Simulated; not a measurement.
# SiH3Br (singlet): correlated methods under varied settings at distance Br1–H2 along a hydrogen transfer = 1.321 Å

Aim: run SiH3Br (singlet) at one geometry under a spread of methods and options, and see what each costs and gives.

Program: an electronic-structure code, Gaussian basis. Level of theory: the settings change from run to run. These are calculated values, not measurements.

6 further runs of the same task are left out: 6 that didn't finish.

**1. The system**

The geometry derives from fragments relaxed apart (PBE0/def2-TZVP) and kept rigid, so it is no stationary point. A hydrogen atom is moved between rigid fragments. No spin-orbit coupling is included. The filled d shell of Br may be among the frozen orbitals whatever the setting's name suggests; the logs give the count.

5 atoms, charge 0, spin multiplicity 1.

Atoms are counted from 1 here; the program's logs count them from 0.

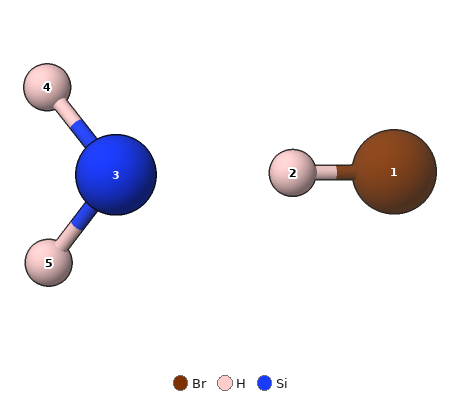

The structure; bromine brown, hydrogen pink, silicon blue; atoms are numbered from 1 in the order of the file.

**2. MP2 on RHF/cc-pVDZ**

Contents of in.yaml:

```yaml
crystal:
  periodic: [false, false, false]
  atoms:
    - {symbol: Br, position_ang: [-1.005220, 0.015876, 0.000000]}
    - {symbol: H, position_ang: [0.315780, 0.015876, 0.000000]}
    - {symbol: Si, position_ang: [2.616780, 0.015876, 0.000000]}
    - {symbol: H, position_ang: [3.228961, -0.858408, 1.090012]}
    - {symbol: H, position_ang: [3.228961, -0.858408, -1.090012]}
basis:
  gaussian: {orbitals: cc-pVDZ}
magnetization: {spin_polarized: false}
correlation: {method: mp2, electrons: outside_noble_gas}
scf: {lower_state_search: off}
output: {forces: true}
```

Run with:

```console
> dft run in.yaml --threads 1 --pin off --events-out ev --progress --plain --max-ram 2393MiB
```

The program printed:

```text
Functional definition: HF
  name "HF"
  cite "Fock, Z. Phys. 61, 126 (1930) doi:10.1007/BF01340294"
  parent pbe
  exchange = exact_x
  correlation = 0
these checks for a lower state are left out or cut short: starts, cluster_reference, orbital_swaps, neighbouring_geometries, increment
630 factors; integrals over basis functions are off by at most 1.2e-3 eV
mean field evaluation 1: about -77904.7459 eV, gradient 1.2e1 eV
mean field evaluation 2: about -77904.7476 eV, gradient 1.2e1 eV
mean field evaluation 4: about -77905.4691 eV, gradient 1.2e0 eV
mean field evaluation 8: about -77905.4801 eV, gradient 1.4e-3 eV
mean field -77905.48006206 eV, -2862.9735860498 hartree, gradient 2.3e-6 eV, S^2 0.000000; 0 other end points of the search recorded, 0 dependent functions left out; unrestricted orbitals would lower it
19 core orbitals not correlated: weight in the atoms' cores, before any rotation towards them, 1.000 or more for the frozen orbitals, at most 0.000 for the correlated occupied ones
reference -77905.48006206 eV, -2862.9735860498 hartree; 7, 7 occupied and 34, 34 virtual orbitals, 630 factors
second order -5.95119207 eV of doubles, -0.00000000 eV of singles
the calculation of the forces begins
Total energy: -77911.43125413 eV, -2863.1922883244 hartree
Atom 0 at    -1.005220     0.015876     0.000000 Å, force    -4.062711    -0.135714    -0.000000 eV/Å
Atom 1 at     0.315780     0.015876     0.000000 Å, force     3.621783     0.242041     0.000000 eV/Å
Atom 2 at     2.616780     0.015876     0.000000 Å, force     0.505191    -0.304905     0.000000 eV/Å
Atom 3 at     3.228961    -0.858408     1.090012 Å, force    -0.032131     0.099288     0.050637 eV/Å
Atom 4 at     3.228961    -0.858408    -1.090012 Å, force    -0.032131     0.099288    -0.050637 eV/Å
Dipole moment:     0.324837     0.002924     0.000000 e Å
Checks for a lower state left out: starts, cluster_reference, orbital_swaps, neighbouring_geometries, increment
```

It took 1.4 s on 1 thread of AMD EPYC 7R43, shared host.

**3. BCCD(T) on UHF/6-31G**

Edit in.yaml of step 2 so:

```diff
@@ -9,6 +9,5 @@
 basis:
-  gaussian: {orbitals: cc-pVDZ}
-magnetization: {spin_polarized: false}
-correlation: {method: mp2, electrons: outside_noble_gas}
-scf: {lower_state_search: off}
-output: {forces: true}
+  gaussian: {orbitals: 6-31G}
+magnetization: {spin_polarized: true, initial_magnetization: 0}
+correlation: {method: bccd_t, electrons: outside_noble_gas}
+scf: {lower_state_search: full}
```

Launched as before.

The program printed:

```text
Functional definition: HF
  name "HF"
  cite "Fock, Z. Phys. 61, 126 (1930) doi:10.1007/BF01340294"
  parent pbe
  exchange = exact_x
  correlation = 0
495 factors; integrals over basis functions are off by at most 5.7e-4 eV
mean field evaluation 1: about -77894.0393 eV, gradient 8.7e0 eV
mean field evaluation 2: about -77894.0408 eV, gradient 8.7e0 eV
mean field evaluation 4: about -77894.7376 eV, gradient 8.0e-1 eV
mean field evaluation 8: about -77894.7429 eV, gradient 1.0e-3 eV
mean field evaluation 16: about -77894.7797 eV, gradient 9.2e-3 eV
mean field evaluation 32: about -77894.7429 eV, gradient 2.2e-4 eV
mean field evaluation 64: about -77894.7115 eV, gradient 6.6e-1 eV
mean field evaluation 96: about -77893.3351 eV, gradient 3.1e-4 eV
mean field evaluation 128: about -77893.3351 eV, gradient 7.1e-4 eV
mean field evaluation 160: about -77893.3356 eV, gradient 1.5e-1 eV
mean field -77894.77966638 eV, -2862.5803537614 hartree, gradient 2.8e-6 eV, S^2 0.265971; 7 other end points of the search recorded, 0 dependent functions left out
determinant -77894.77966638 eV, -2862.5803537614 hartree, with singles and doubles -77897.98727459 eV, -2862.6982311889 hartree
determinant -77893.33510396 eV, -2862.5272670715 hartree, with singles and doubles -77896.75275461 eV, -2862.6528634164 hartree
19 core orbitals not correlated: weight in the atoms' cores, before any rotation towards them, 0.999 or more for the frozen orbitals, at most 0.000 for the correlated occupied ones
reference -77894.77966638 eV, -2862.5803537614 hartree; 7, 7 occupied and 22, 22 virtual orbitals, 495 factors
second order -2.37995214 eV of doubles, -0.00000000 eV of singles
cycle   1  -3.24555207 eV  change   -3.8e-2 eV  update   2.0e-2
cycle   2  -3.22436676 eV  change    2.1e-2 eV  update   1.2e-2
cycle   3  -3.21753950 eV  change    6.8e-3 eV  update   7.9e-3
cycle   4  -3.21842184 eV  change   -8.8e-4 eV  update   5.9e-3
cycle   5  -3.22208377 eV  change   -3.7e-3 eV  update   4.7e-3
cycle   6  -3.22427419 eV  change   -2.2e-3 eV  update   3.2e-3
cycle   7  -3.22393651 eV  change    3.4e-4 eV  update   1.4e-3
cycle   8  -3.22367795 eV  change    2.6e-4 eV  update   4.1e-4
cycle   9  -3.22368692 eV  change   -9.0e-6 eV  update   1.4e-4
cycle  10  -3.22369585 eV  change   -8.9e-6 eV  update   5.1e-5
cycle  11  -3.22369215 eV  change    3.7e-6 eV  update   1.6e-5
perturbative correction -0.04037574 eV, -0.0014837809 hartree
Total energy: -77898.04373426 eV, -2862.7003060436 hartree
```

Wall time 3.5 s (1 thread of AMD EPYC 7R43, shared host).

From the report: ⟨S²⟩ of the determinant 0.266 (pure singlet: 0.00); correlation -3.2641 eV; largest double amplitude 0.10.

**4. CISD/cc-pVDZ**

Edit in.yaml of step 3 so:

```diff
@@ -9,5 +9,4 @@
 basis:
-  gaussian: {orbitals: 6-31G}
-magnetization: {spin_polarized: true, initial_magnetization: 0}
-correlation: {method: bccd_t, electrons: outside_noble_gas}
-scf: {lower_state_search: full}
+  gaussian: {orbitals: cc-pVDZ}
+correlation: {active_space: {ras: {orbitals: [7, 0, 34], electrons: 14, max_holes: 2, max_particles: 2}, fixed_orbitals: true}}
+scf: {lower_state_search: off}
```

Same command.

The program printed:

```text
Functional definition: HF
  name "HF"
  cite "Fock, Z. Phys. 61, 126 (1930) doi:10.1007/BF01340294"
  parent pbe
  exchange = exact_x
  correlation = 0
these checks for a lower state are left out or cut short: stability, starts, cluster_reference, orbital_swaps, neighbouring_geometries, increment
630 factors; integrals over basis functions are off by at most 1.2e-3 eV
mean field evaluation 1: about -77904.7459 eV, gradient 1.2e1 eV
mean field evaluation 2: about -77904.7476 eV, gradient 1.2e1 eV
mean field evaluation 4: about -77905.4691 eV, gradient 1.2e0 eV
mean field evaluation 8: about -77905.4801 eV, gradient 1.4e-3 eV
mean field -77905.48006206 eV, -2862.9735860498 hartree, gradient 2.3e-6 eV, S^2 0.000000; 0 other end points of the search recorded, 0 dependent functions left out
reference -77905.48006206 eV, -2862.9735860498 hartree; 26, 26 occupied and 34, 34 virtual orbitals, 630 factors
state -77911.88222486 eV, -2863.2088611930 hartree
Total energy: -77911.88222486 eV, -2863.2088611930 hartree
Checks for a lower state left out: stability, starts, cluster_reference, orbital_swaps, neighbouring_geometries, increment
```

Wall time 1.5 s (1 thread of AMD EPYC 7R43, shared host).

From the report: 40,855 determinants.

**5. CCSD(T)/def2-mTZVP**

Edit in.yaml of step 4 so:

```diff
@@ -9,4 +9,6 @@
 basis:
-  gaussian: {orbitals: cc-pVDZ}
-correlation: {active_space: {ras: {orbitals: [7, 0, 34], electrons: 14, max_holes: 2, max_particles: 2}, fixed_orbitals: true}}
-scf: {lower_state_search: off}
+  gaussian: {orbitals: def2-mTZVP}
+magnetization: {spin_polarized: false}
+hamiltonian: {xc: {name: B3LYP}}
+correlation: {method: ccsd_t, electrons: outside_noble_gas}
+output: {forces: true}
```

The command is unchanged.

The program printed:

```text
Functional definition: B3LYP
  name "B3LYP"
  cite "Stephens, Devlin, Chabalowski & Frisch, J. Phys. Chem. 98, 11623 (1994) doi:10.1021/j100096a001"
  cite "Becke, Phys. Rev. A 38, 3098 (1988) doi:10.1103/PhysRevA.38.3098"
  cite "Lee, Yang & Parr, Phys. Rev. B 37, 785 (1988) doi:10.1103/PhysRevB.37.785"
  cite "Vosko, Wilk & Nusair, Can. J. Phys. 58, 1200 (1980) doi:10.1139/p80-159"
  parameter a0 = 0.2
  parameter ax = 0.72
  parameter ac = 0.81
  exchange = (1 - a0 - ax)*slater_x + ax*b88_x + a0*exact_x
  correlation = (1 - ac)*vwn_rpa_c + ac*lyp_c
611 factors; integrals over basis functions are off by at most 7.1e-4 eV
mean field evaluation 1: about -77971.1418 eV, gradient 1.2e1 eV
mean field evaluation 2: about -77971.1590 eV, gradient 1.2e1 eV
mean field evaluation 4: about -77971.6263 eV, gradient 2.3e0 eV
mean field evaluation 8: about -77971.6355 eV, gradient 5.7e-2 eV
mean field evaluation 16: about -77971.6355 eV, gradient 6.6e-6 eV
mean field -77971.63553852 eV, -2865.4047549677 hartree, gradient 6.6e-6 eV, S^2 0.000000; 0 other end points of the search recorded, 0 dependent functions left out
19 core orbitals not correlated: weight in the atoms' cores, before any rotation towards them, 1.000 or more for the frozen orbitals, at most 0.000 for the correlated occupied ones
reference -77905.48080222 eV, -2862.9736132500 hartree; 7, 7 occupied and 41, 41 virtual orbitals, 611 factors
second order -5.77213236 eV of doubles, -0.22531087 eV of singles
cycle   1  -6.60084635 eV  change   -6.1e-1 eV  update   6.5e-2
cycle   2  -6.85251429 eV  change   -2.5e-1 eV  update   2.7e-2
cycle   3  -6.87628764 eV  change   -2.4e-2 eV  update   9.0e-3
cycle   4  -6.87804505 eV  change   -1.8e-3 eV  update   4.3e-3
cycle   5  -6.87776909 eV  change    2.8e-4 eV  update   1.5e-3
cycle   6  -6.87755978 eV  change    2.1e-4 eV  update   6.0e-4
cycle   7  -6.87758582 eV  change   -2.6e-5 eV  update   2.4e-4
cycle   8  -6.87762205 eV  change   -3.6e-5 eV  update   8.9e-5
cycle   9  -6.87761702 eV  change    5.0e-6 eV  update   4.4e-5
cycle  10  -6.87760760 eV  change    9.4e-6 eV  update   2.4e-5
cycle  11  -6.87761084 eV  change   -3.2e-6 eV  update   1.3e-5
cycle  12  -6.87760918 eV  change    1.7e-6 eV  update   6.4e-6
cycle  13  -6.87760932 eV  change   -1.4e-7 eV  update   2.2e-6
perturbative correction -0.15710013 eV, -0.0057733234 hartree
the calculation of the forces begins
Total energy: -77912.51551167 eV, -2863.2321340541 hartree
Atom 0 at    -1.005220     0.015876     0.000000 Å, force    -4.313128    -0.128656    -0.000000 eV/Å
Atom 1 at     0.315780     0.015876     0.000000 Å, force     3.831282     0.249961     0.000000 eV/Å
Atom 2 at     2.616780     0.015876     0.000000 Å, force     0.484502    -0.303422     0.000000 eV/Å
Atom 3 at     3.228961    -0.858408     1.090012 Å, force    -0.001328     0.091059     0.088111 eV/Å
Atom 4 at     3.228961    -0.858408    -1.090012 Å, force    -0.001328     0.091059    -0.088111 eV/Å
Dipole moment:     0.348811     0.018813    -0.000000 e Å
```

Run time: 4.8 s. Hardware: 1 thread of AMD EPYC 7R43, shared host.

From the report: correlation -7.0347 eV; T1 0.012; largest double amplitude 0.10. The orbitals are Kohn-Sham ones, so correlation energy and T1 don't compare with those on Hartree-Fock orbitals.

**6. BCCD/cc-pVDZ**

Edit in.yaml of step 5 so:

```diff
@@ -9,6 +9,5 @@
 basis:
-  gaussian: {orbitals: def2-mTZVP}
+  gaussian: {orbitals: cc-pVDZ, point_charges: [{charge: 1.00, position_ang: [6.317, 0.981, 0.725]}]}
 magnetization: {spin_polarized: false}
-hamiltonian: {xc: {name: B3LYP}}
-correlation: {method: ccsd_t, electrons: outside_noble_gas}
-output: {forces: true}
+hamiltonian: {xc: {name: r2SCAN}}
+correlation: {method: bccd, electrons: outside_noble_gas}
```

Same command.

The program printed:

```text
Functional definition: r2SCAN
  name "r2SCAN"
  cite "Furness, Kaplan, Ning, Perdew & Sun, J. Phys. Chem. Lett. 11, 8208 (2020) doi:10.1021/acs.jpclett.0c02405"
  cite "Furness, Kaplan, Ning, Perdew & Sun, J. Phys. Chem. Lett. 11, 9248 (2020) doi:10.1021/acs.jpclett.0c03077"
  parent r2scan
  parameter k0 = 0.174
  parameter k1 = 0.065
  parameter a1 = 4.9479
  exchange = r2scan_x(k0 = k0, k1 = k1, a1 = a1)
  correlation = r2scan_c
630 factors; integrals over basis functions are off by at most 1.2e-3 eV
mean field evaluation 1: about -77967.3102 eV, gradient 1.1e1 eV
mean field evaluation 2: about -77967.3044 eV, gradient 1.1e1 eV
mean field evaluation 4: about -77967.7891 eV, gradient 2.9e0 eV
mean field evaluation 8: about -77967.8413 eV, gradient 2.7e-2 eV
mean field evaluation 16: about -77967.8413 eV, gradient 3.0e-6 eV
mean field -77967.84133136 eV, -2865.2653204264 hartree, gradient 3.0e-6 eV, S^2 0.000000; 0 other end points of the search recorded, 0 dependent functions left out; unrestricted orbitals would lower it
19 core orbitals not correlated: weight in the atoms' cores, before any rotation towards them, 1.000 or more for the frozen orbitals, at most 0.000 for the correlated occupied ones
reference -77904.78935004 eV, -2862.9482028512 hartree; 7, 7 occupied and 34, 34 virtual orbitals, 630 factors
second order -6.14593979 eV of doubles, -0.20439867 eV of singles
cycle   1  -7.08519160 eV  change   -7.4e-1 eV  update   6.8e-2
cycle   2  -7.33389094 eV  change   -2.5e-1 eV  update   2.8e-2
cycle   3  -7.37938320 eV  change   -4.5e-2 eV  update   1.2e-2
cycle   4  -7.38036979 eV  change   -9.9e-4 eV  update   5.9e-3
cycle   5  -7.38004626 eV  change    3.2e-4 eV  update   2.3e-3
cycle   6  -7.37992933 eV  change    1.2e-4 eV  update   9.6e-4
cycle   7  -7.37992098 eV  change    8.3e-6 eV  update   3.7e-4
cycle   8  -7.38000583 eV  change   -8.5e-5 eV  update   1.4e-4
cycle   9  -7.38002047 eV  change   -1.5e-5 eV  update   5.0e-5
cycle  10  -7.38000580 eV  change    1.5e-5 eV  update   2.0e-5
cycle  11  -7.38000400 eV  change    1.8e-6 eV  update   1.1e-5
Total energy: -77912.16935404 eV, -2863.2194129958 hartree
```

Wall time 3.6 s (1 thread of AMD EPYC 7R43, shared host).

From the report: correlation -7.3800 eV; largest double amplitude 0.10.

**7. HF/cc-pVDZ**

Edit in.yaml of step 6 so:

```diff
@@ -9,5 +9,6 @@
 basis:
-  gaussian: {orbitals: cc-pVDZ, point_charges: [{charge: 1.00, position_ang: [6.317, 0.981, 0.725]}]}
-magnetization: {spin_polarized: false}
-hamiltonian: {xc: {name: r2SCAN}}
-correlation: {method: bccd, electrons: outside_noble_gas}
+  gaussian: {orbitals: cc-pVDZ}
+magnetization: {spin_polarized: true, initial_magnetization: 0}
+hamiltonian: {xc: hf}
+scf: {lower_state_search: full}
+output: {orbitals: {seedname: orbitals}}
```

Same command.

The program printed:

```text
Functional definition: HF
  name "HF"
  cite "Fock, Z. Phys. 61, 126 (1930) doi:10.1007/BF01340294"
  parent pbe
  exchange = exact_x
  correlation = 0
630 factors; integrals over basis functions are off by at most 1.2e-3 eV
mean field evaluation 1: about -77904.7459 eV, gradient 8.7e0 eV
mean field evaluation 2: about -77904.7476 eV, gradient 8.7e0 eV
mean field evaluation 4: about -77905.4691 eV, gradient 8.6e-1 eV
mean field evaluation 8: about -77905.4801 eV, gradient 5.7e-4 eV
mean field evaluation 16: about -77905.5643 eV, gradient 3.8e-4 eV
mean field evaluation 32: about -77898.4861 eV, gradient 1.0e1 eV
mean field evaluation 64: about -77905.5027 eV, gradient 2.7e-1 eV
mean field -77905.56440001 eV, -2862.9766854122 hartree, gradient 1.3e-5 eV, S^2 0.371428; 4 other end points of the search recorded, 0 dependent functions left out
reference -77905.56440001 eV, -2862.9766854122 hartree; 26, 26 occupied and 34, 34 virtual orbitals, 630 factors
Total energy: -77905.56440001 eV, -2862.9766854122 hartree
```

Run time: 2.8 s. Hardware: 1 thread of AMD EPYC 7R43, shared host.

From the report: ⟨S²⟩ of the determinant 0.371 (pure singlet: 0.00).

**8. CCSD(T) on RHF/cc-pVDZ**

Edit in.yaml of step 7 so:

```diff
@@ -10,5 +10,5 @@
   gaussian: {orbitals: cc-pVDZ}
-magnetization: {spin_polarized: true, initial_magnetization: 0}
-hamiltonian: {xc: hf}
-scf: {lower_state_search: full}
-output: {orbitals: {seedname: orbitals}}
+magnetization: {spin_polarized: false}
+hamiltonian: {pseudopotentials: {relativity: none}}
+correlation: {method: ccsd_t, electrons: outside_noble_gas}
+accuracy: high
```

Launched as before.

The program printed:

```text
Functional definition: HF
  name "HF"
  cite "Fock, Z. Phys. 61, 126 (1930) doi:10.1007/BF01340294"
  parent pbe
  exchange = exact_x
  correlation = 0
1189 factors; integrals over basis functions are off by at most 4.6e-9 eV
mean field evaluation 1: about -77904.7382 eV, gradient 1.2e1 eV
mean field evaluation 2: about -77904.7453 eV, gradient 1.2e1 eV
mean field evaluation 4: about -77905.4696 eV, gradient 1.2e0 eV
mean field evaluation 8: about -77905.4801 eV, gradient 2.0e-3 eV
mean field evaluation 16: about -77905.3996 eV, gradient 3.8e0 eV
mean field -77905.48012392 eV, -2862.9735883231 hartree, gradient 1.4e-8 eV, S^2 0.000000; 0 other end points of the search recorded, 0 dependent functions left out; unrestricted orbitals would lower it
19 core orbitals not correlated: weight in the atoms' cores, before any rotation towards them, 1.000 or more for the frozen orbitals, at most 0.000 for the correlated occupied ones
reference -77905.48012392 eV, -2862.9735883231 hartree; 7, 7 occupied and 34, 34 virtual orbitals, 1189 factors
second order -5.95123236 eV of doubles, -0.00000000 eV of singles
cycle   1  -6.77150623 eV  change   -8.2e-1 eV  update   7.0e-2
cycle   2  -7.07048684 eV  change   -3.0e-1 eV  update   2.8e-2
cycle   3  -7.08703362 eV  change   -1.7e-2 eV  update   9.1e-3
cycle   4  -7.08693588 eV  change    9.8e-5 eV  update   3.7e-3
cycle   5  -7.08696894 eV  change   -3.3e-5 eV  update   1.3e-3
cycle   6  -7.08688691 eV  change    8.2e-5 eV  update   5.3e-4
cycle   7  -7.08686360 eV  change    2.3e-5 eV  update   2.2e-4
cycle   8  -7.08691487 eV  change   -5.1e-5 eV  update   8.2e-5
cycle   9  -7.08691467 eV  change    2.0e-7 eV  update   3.3e-5
cycle  10  -7.08690406 eV  change    1.1e-5 eV  update   1.6e-5
cycle  11  -7.08690642 eV  change   -2.4e-6 eV  update   9.0e-6
cycle  12  -7.08690492 eV  change    1.5e-6 eV  update   5.2e-6
cycle  13  -7.08690639 eV  change   -1.5e-6 eV  update   2.2e-6
cycle  14  -7.08690572 eV  change    6.7e-7 eV  update   7.1e-7
cycle  15  -7.08690526 eV  change    4.6e-7 eV  update   2.0e-7
cycle  16  -7.08690515 eV  change    1.1e-7 eV  update   7.6e-8
cycle  17  -7.08690515 eV  change   -2.0e-9 eV  update   3.5e-8
cycle  18  -7.08690512 eV  change    2.6e-8 eV  update   2.3e-8
cycle  19  -7.08690498 eV  change    1.4e-7 eV  update   1.8e-7
cycle  20  -7.08690491 eV  change    7.1e-8 eV  update   9.8e-8
cycle  21  -7.08690488 eV  change    3.6e-8 eV  update   3.8e-8
cycle  22  -7.08690487 eV  change    1.1e-8 eV  update   9.5e-9
cycle  23  -7.08690486 eV  change    1.7e-9 eV  update   2.8e-9
cycle  24  -7.08690486 eV  change  -7.0e-10 eV  update   1.1e-9
perturbative correction -0.13392596 eV, -0.0049216882 hartree
Total energy: -77912.70095475 eV, -2863.2389489615 hartree
```

Run time: 2.7 s. Hardware: 1 thread of AMD EPYC 7R43, shared host.

From the report: correlation -7.2208 eV; T1 0.010; largest double amplitude 0.10.

**9. All runs side by side**

```
                                                   level         correlated  functions  energy (eV)   time
                                      MP2 on RHF/cc-pVDZ  outside noble gas         60  -77911.4313  1.4 s
                                    BCCD(T) on UHF/6-31G  outside noble gas         48  -77898.0437  3.5 s
                                            CISD/cc-pVDZ  outside noble gas         60  -77911.8822  1.5 s
                  CCSD(T)/def2-mTZVP (on B3LYP orbitals)  outside noble gas         67  -77912.5155  4.8 s
BCCD/cc-pVDZ (beside a point charge, on r2SCAN orbitals)  outside noble gas         60  -77912.1694  3.6 s
                                              HF/cc-pVDZ                            60  -77905.5644  2.8 s
                                  CCSD(T) on RHF/cc-pVDZ  outside noble gas         60  -77912.7010  2.7 s
```

**10. Results**

| quantity | value |
| --- | --- |
| runs | 7 |
| quickest | MP2 on RHF/cc-pVDZ, 1.4 s |
| slowest | CCSD(T)/def2-mTZVP (on B3LYP orbitals), 4.8 s |

In words: Total energies in different bases, with other cores or another treatment of relativity can't be set against each other. CCSD(T)/def2-mTZVP (on B3LYP orbitals) took 4 times as long as MP2 on RHF/cc-pVDZ; the jobs differ in more than the method.
